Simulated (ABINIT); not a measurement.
# A GW chain in ABINIT: CdTe (F-43m)

Wanted: ground state, empty states, screening and self-energy for CdTe (F-43m).

Calculated with ABINIT 10.8.3; PBE and many-body steps on it, plane waves.

**Experimental background.**

- Gap 1.48 ± 0.02 eV: direct optical gap from Tauc analysis, 1.5 h deposition; UV-vis diffuse reflectance; film (electrodeposited 1.5 h on FTO, Te-rich) (“Electrodeposition of CdTe Thin Films for Solar Energy Water Splitting”, 2020, pmc:7177234).

- Gap 1.592 eV: near-band-edge L1 bound-exciton energy extrapolated to 0 K (Varshni), slightly below the true gap; temperature-dependent photoluminescence; 0 K; bulk crystal (vertical Bridgman single crystal) (“Photoluminescence characteristics of Cd1-xMnxTe single crystals grown by the vertical Bridgman method”, 2012, pmc:3275455).

- Gap 1.32 ± 0.02 eV: direct optical gap from Tauc analysis, 2.5 h deposition; UV-vis diffuse reflectance; film (electrodeposited 2.5 h on FTO, nearly stoichiometric) (“Electrodeposition of CdTe Thin Films for Solar Energy Water Splitting”, 2020, pmc:7177234).

**1. Starting point**

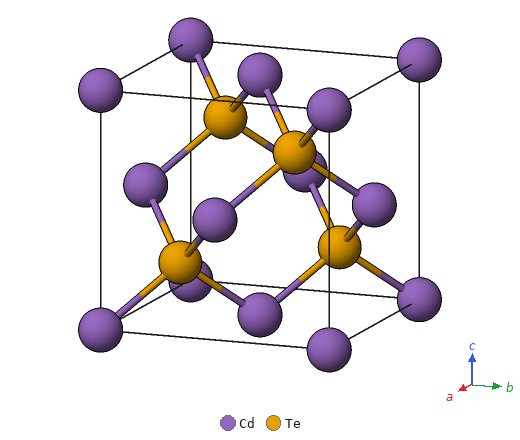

The cell as given, slightly off an axis (cadmium purple, tellurium orange). This picture shows the conventional cell, with its axes. Bonds to atoms that aren't drawn are left out. Some periodic images of atoms are drawn too.

Coordinates:

```cif
data_structure
_symmetry_space_group_name_H-M 'P 1'
_symmetry_Int_Tables_number 1
_cell_length_a 4.5821
_cell_length_b 4.5821
_cell_length_c 4.5821
_cell_angle_alpha 60.000
_cell_angle_beta 60.000
_cell_angle_gamma 60.000
_cell_volume 68.02
loop_
_atom_site_label
_atom_site_type_symbol
_atom_site_fract_x
_atom_site_fract_y
_atom_site_fract_z
_atom_site_occupancy
Cd1 Cd 0.00000 0.00000 0.00000 1
Te2 Te 0.25000 0.25000 0.25000 1
```

The cell and positions come from the Crystallography Open Database and are kept as given unless a step says otherwise.

**2. Ground state**

This step: ABINIT 10.8.3; DFT, PBE with spin-orbit coupling, plane waves, norm-conserving pseudopotentials.

The ground-state density comes first.

run.abi reads:

```
acell 3*1.0 Angstrom
rprim 
  0.000000000000 3.240000000000 3.240000000000
  3.240000000000 0.000000000000 3.240000000000
  3.240000000000 3.240000000000 0.000000000000
ntypat 2
znucl 48 52
natom 2
typat 1 2
xred 
  0.000000000000 0.000000000000 0.000000000000
  0.250000000000 0.250000000000 0.250000000000
pp_dirpath "pseudos"
pseudos "Cd.upf, Te.upf"
ecut 47
nspinor 2
ngkpt 4 4 4
nshiftk 1
shiftk 0 0 0
kptopt 1
chksymbreak 0
nband 54
occopt 1
tolvrs 1e-10
nstep 60
prtwf 0
optforces 0
optstress 0
indata_prefix "in"
outdata_prefix "out"
tmpdata_prefix "tmp"
```

On the command line:

```sh
$ OMP_NUM_THREADS=1 mpirun -n 8 abinit run.abi > log
```

Numbers of over 12 decimals in the logs are rounded to 6 here.

The program printed:

```text
.Version 10.8.3 of ABINIT. v10.8.2 released Aug 2026.

 Symmetries : space group F-4 3 m (#216); Bravais cF (face-center cubic)
================================================================================
 Values of the parameters that define the memory need of the present run
     intxc =       0    ionmov =       0      iscf =       7    lmnmax =      17
     lnmax =      17     mgfft =      54  mpssoang =       5    mqgrid =    3001
     natom =       2  nloc_mem =       1    nspden =       1   nspinor =       2
    nsppol =       1      nsym =      24    n1xccc =    2501    ntypat =       2
    occopt =       1   xclevel =       2
-    mband =          54        mffmem =           1         mkmem =           1
       mpw =        7120          nfft =      157464          nkpt =           8
================================================================================
  Rough estimation (10% accuracy) of disk space for files :
================================================================================

--------------------------------------------------------------------------------
------------- Echo of variables that govern the present computation ------------
--------------------------------------------------------------------------------
 -outvars: echo values of preprocessed input variables --------
            acell      1.8897261259E+00  1.8897261259E+00  1.8897261259E+00 Bohr

      chksymbreak           0
             ecut      4.70000000E+01 Hartree
-          fftalg         312

              ixc     -101130
              kpt      0.00000000E+00  0.00000000E+00  0.00000000E+00
                       2.50000000E-01  0.00000000E+00  0.00000000E+00
                       5.00000000E-01  0.00000000E+00  0.00000000E+00
                       2.50000000E-01  2.50000000E-01  0.00000000E+00
                       5.00000000E-01  2.50000000E-01  0.00000000E+00
                      -2.50000000E-01  2.50000000E-01  0.00000000E+00
                       5.00000000E-01  5.00000000E-01  0.00000000E+00
                      -2.50000000E-01  5.00000000E-01  2.50000000E-01
         kptrlatt        4    0    0      0    4    0      0    0    4
          kptrlen      3.46352931E+01
P           mkmem           1
            natom           2
            nband          54
            ngfft          54      54      54
             nkpt           8
          nspinor           2
            nstep          60
             nsym          24
           ntypat           2
              occ      1.000000  1.000000  1.000000  1.000000  1.000000  1.000000
                       1.000000  1.000000  1.000000  1.000000  1.000000  1.000000
                       1.000000  1.000000  1.000000  1.000000  1.000000  1.000000
                       1.000000  1.000000  1.000000  1.000000  1.000000  1.000000
                       1.000000  1.000000  1.000000  1.000000  1.000000  1.000000
                       1.000000  1.000000  1.000000  1.000000  1.000000  1.000000
                       1.000000  1.000000  1.000000  1.000000  1.000000  1.000000
                       1.000000  1.000000  0.000000  0.000000  0.000000  0.000000
                       0.000000  0.000000  0.000000  0.000000  0.000000  0.000000
        optforces           0
        optstress           0
            prtwf           0
            rprim      0.0000000000E+00  3.2400000000E+00  3.2400000000E+00
                       3.2400000000E+00  0.0000000000E+00  3.2400000000E+00
                       3.2400000000E+00  3.2400000000E+00  0.0000000000E+00
          spgroup         216

           tolvrs      1.00000000E-10

             xred      0.0000000000E+00  0.0000000000E+00  0.0000000000E+00
                       2.5000000000E-01  2.5000000000E-01  2.5000000000E-01
            znucl       48.00000   52.00000

================================================================================

 chkinp: Checking input parameters for consistency.

================================================================================
== DATASET  1 ==================================================================
-   mpi_nproc: 8, omp_nthreads: 1 (-1 if OMP is not activated)

--- !DatasetInfo
iteration_state: {dtset: 1, }
dimensions: {natom: 2, nkpt: 8, mband: 54, nsppol: 1, nspinor: 2, nspden: 1, mpw: 7120, }
cutoff_energies: {ecut:  47.0, pawecutdg:  -1.0, }
electrons: {nelect:   4.40000000E+01, charge:   0.00000000E+00, occopt:   1.00000000E+00, tsmear:   1.00000000E-02, }

 Real(R)+Recip(G) space primitive vectors, cartesian coordinates (Bohr,Bohr^-1):
 R(1)=  0.0000000  6.1227126  6.1227126  G(1)= -0.0816631  0.0816631  0.0816631
 R(2)=  6.1227126  0.0000000  6.1227126  G(2)=  0.0816631 -0.0816631  0.0816631
 R(3)=  6.1227126  6.1227126  0.0000000  G(3)=  0.0816631  0.0816631 -0.0816631
 Unit cell volume ucvol=  4.5905173E+02 bohr^3
 Angles (23,13,12)=  6.00000000E+01  6.00000000E+01  6.00000000E+01 degrees

 getcut: wavevector=  0.0000  0.0000  0.0000  ngfft=  54  54  54
         ecut(hartree)=     47.000   => boxcut(ratio)=   2.02148

--- Pseudopotential description ------------------------------------------------
- Cd Generated using ONCVPSP code by D. R. Hamann
- 48.00000  20.00000  180506                  znucl, zion, pspdat
12 -101130 2 -1 1368                          pspcod,pspxc,lmax,lloc,mmax
     nproj     2     4     3     0
     spin-orbit psp
        nprojso     4     4     0
  pspatm : epsatm=   19.69138377
         --- l  ekb(1:nproj) -->
             0    1.510089   19.507203
             1   10.220045    1.188432    0.002515    0.000023
             2    0.803919    0.094593    0.001041
  spin-orbit 1    0.533557   -0.383785    0.029453   -0.000471
  spin-orbit 2    0.059854   -0.007939    0.006429   -0.000190
 pspatm: atomic psp has been read  and splines computed

- Te Generated using ONCVPSP code by D. R. Hamann
- 52.00000  24.00000  180506                  znucl, zion, pspdat
12 -101130 2 -1 1324                          pspcod,pspxc,lmax,lloc,mmax
     nproj     2     4     2     0
     spin-orbit psp
        nprojso     4     4     0
  pspatm : epsatm=   29.25368682
         --- l  ekb(1:nproj) -->
             0   -0.390379    9.116819
             1    3.247198   -0.734078    0.001154   -0.000653
             2   -3.345255   -0.978120
  spin-orbit 1    0.640020   -0.070179    0.052920   -0.003021
  spin-orbit 2    0.069297    0.023186   -0.000392   -0.000053
 pspatm: atomic psp has been read  and splines computed

   2.15358311E+03                                ecore*ucvol(ha*bohr**3)
--------------------------------------------------------------------------------

_setup2: Arith. and geom. avg. npw (full set) are    7066.359    7066.337

================================================================================

--- !BeginCycle
iteration_state: {dtset: 1, }
solver: {iscf: 7, nstep: 60, nline: 4, wfoptalg: 0, }
tolerances: {tolvrs: 1.00E-10, }

     iter   Etot(hartree)      deltaE(h)  residm     vres2
 ETOT  1  -455.48942822985    -4.555E+02 4.916E-01 3.937E+02
 ETOT  2  -456.25966041225    -7.702E-01 2.326E-02 2.325E+02
 ETOT  3  -456.28766972212    -2.801E-02 9.051E-04 5.730E+00
 ETOT  4  -456.28793190529    -2.622E-04 6.100E-04 1.926E+00
 ETOT  5  -456.28807023671    -1.383E-04 1.744E-04 2.006E-01
 ETOT  6  -456.28809342914    -2.319E-05 2.283E-04 2.066E-02
 ETOT  7  -456.28809455458    -1.125E-06 6.706E-05 6.969E-04
 ETOT  8  -456.28809458365    -2.907E-08 8.805E-05 2.089E-05
 ETOT  9  -456.28809458530    -1.645E-09 2.475E-05 1.054E-06
 ETOT 10  -456.28809458526     3.428E-11 3.140E-05 5.670E-08
 ETOT 11  -456.28809458532    -5.963E-11 8.706E-06 3.341E-09
 ETOT 12  -456.28809458528     4.701E-11 1.078E-05 4.566E-11

 At SCF step   12       vres2   =  4.57E-11 < tolvrs=  1.00E-10 =>converged.

--- !ResultsGS
iteration_state: {dtset: 1, }
comment   : Summary of ground state results
lattice_vectors:
- [  0.0000000,   6.1227126,   6.1227126, ]
- [  6.1227126,   0.0000000,   6.1227126, ]
- [  6.1227126,   6.1227126,   0.0000000, ]
lattice_lengths: [   8.65882,    8.65882,    8.65882, ]
lattice_angles: [ 60.000,  60.000,  60.000, ] # degrees, (23, 13, 12)
lattice_volume:   4.5905173E+02
convergence: {deltae:  4.701E-11, res2:  4.566E-11, residm:  1.078E-05, diffor:  0.000E+00, }
etotal    :  -4.56288095E+02
entropy   :   0.00000000E+00
fermie    :   2.08688580E-01
cartesian_stress_tensor: null
pressure_GPa: null
xred      :
- [  0.0000E+00,   0.0000E+00,   0.0000E+00, Cd]
- [  2.5000E-01,   2.5000E-01,   2.5000E-01, Te]
cartesian_forces: null
force_length_stats: {min: null, max: null, mean: null, }

 Integrated electronic density in atomic spheres:
 ------------------------------------------------
 Atom  Sphere_radius  Integrated_density
    1        2.00000         17.16038178
    2        2.00000         19.95351757
================================================================================

 ----iterations are completed or convergence reached----

 Mean square residual over all n,k,spin=   25.090E-09; max=  10.778E-06
 reduced coordinates (array xred) for    2 atoms
       0.000000000000      0.000000000000      0.000000000000
       0.250000000000      0.250000000000      0.250000000000
 rms dE/dt=  0.0000E+00; max dE/dt=  0.0000E+00; dE/dt below (all hartree)
    1       0.000000000000      0.000000000000      0.000000000000
    2       0.000000000000      0.000000000000      0.000000000000

 cartesian coordinates (angstrom) at end:
    1      0.000000     0.000000     0.000000
    2      1.620000     1.620000     1.620000
 length scales=  1.889726125908  1.889726125908  1.889726125908 bohr
              =  1.000000000000  1.000000000000  1.000000000000 angstroms
 prteigrs : about to open file out_EIG
 Fermi (or HOMO) energy (hartree) =   0.20869   Average Vxc (hartree)=  -0.33139
 Eigenvalues (hartree) for nkpt=   8  k points:
 kpt#   1, nband= 54, wtk=  0.01563, kpt=  0.0000  0.0000  0.0000 (reduced coord)
  -5.62735   -5.62735   -4.04044   -4.04044   -3.68369   -3.68369   -3.68369   -3.68369
  -3.55516   -3.55516   -2.27228   -2.27228   -2.05832   -2.05832   -2.05832   -2.05832
  -1.15442   -1.15442   -1.15442   -1.15442   -1.10076   -1.10076   -1.10057   -1.10057
  -1.10057   -1.10057   -0.21143   -0.21143   -0.11827   -0.11827   -0.11827   -0.11827
  -0.09822   -0.09822   -0.09043   -0.09043   -0.09043   -0.09043    0.17717    0.17717
   0.20869    0.20869    0.20869    0.20869    0.22684    0.22684    0.35904    0.35904
   0.37183    0.37183    0.37183    0.37183    0.47402    0.47402
 prteigrs : prtvol=0 or 1, do not print more k-points.

--- !EnergyTerms
iteration_state     : {dtset: 1, }
comment             : Components of total free energy in Hartree
kinetic             :  1.56373357864163E+02
hartree             :  1.70261830729870E+02
xc                  : -6.10651452869698E+01
Ewald energy        : -2.14148704060345E+02
psp_core            :  4.69137346837245E+00
local_psp           : -5.07421068759878E+02
non_local_psp       : -4.97973854048645E+00
total_energy        : -4.56288094585275E+02
total_energy_eV     : -1.24162315812026E+04
band_energy         : -6.58454374337765E+01

== END DATASET(S) ==============================================================
================================================================================

 -outvars: echo values of variables after computation  --------
           etotal     -4.5628809459E+02
            nband          54
             nkpt           8
          spgroup         216
 [... the other variables as echoed above ...]

 Calculation completed.
```

Run time: 94 s. Hardware: 8 MPI ranks of Arm Neoverse N1, shared host; peak memory 0.94 GiB.

Numbers from this step:

```
total energy               : -12416.2316 eV
gap                        : 0.4939 eV
k of the valence top       : 0, 0, 0
k of the conduction bottom : 0, 0, 0
least direct gap           : 0.4939 eV
```

The gap is direct, at Γ.

(Continued in part 2 of 3.)

[Paths, hosts, dates, memory and timing lines, banners, echoed tables and standing remarks are left out of the program output.]

[Logs are printed without paths, hosts, clocks, repeated set-up lines and the standing remarks that a program may print on its own settings, such as how far it seeks lower states.]

[Runs of the session that timed out or met a known fault of the program may be left out.]

[Hosts, paths, dates, database ids (printed as entryN), source tags and the programs' standing remarks are cut or masked in the printed files.]

[G0W0 gaps are taken among the corrected bands and points alone; a level outside them can change the order at an edge.]

[Where the unnamed code stands beside ABINIT at settings called matched, ABINIT's density can come from a denser mesh and the files from another edition; pairs whose starting gaps differed by over 0.03 eV were left out, so agreement reads better than it is.]
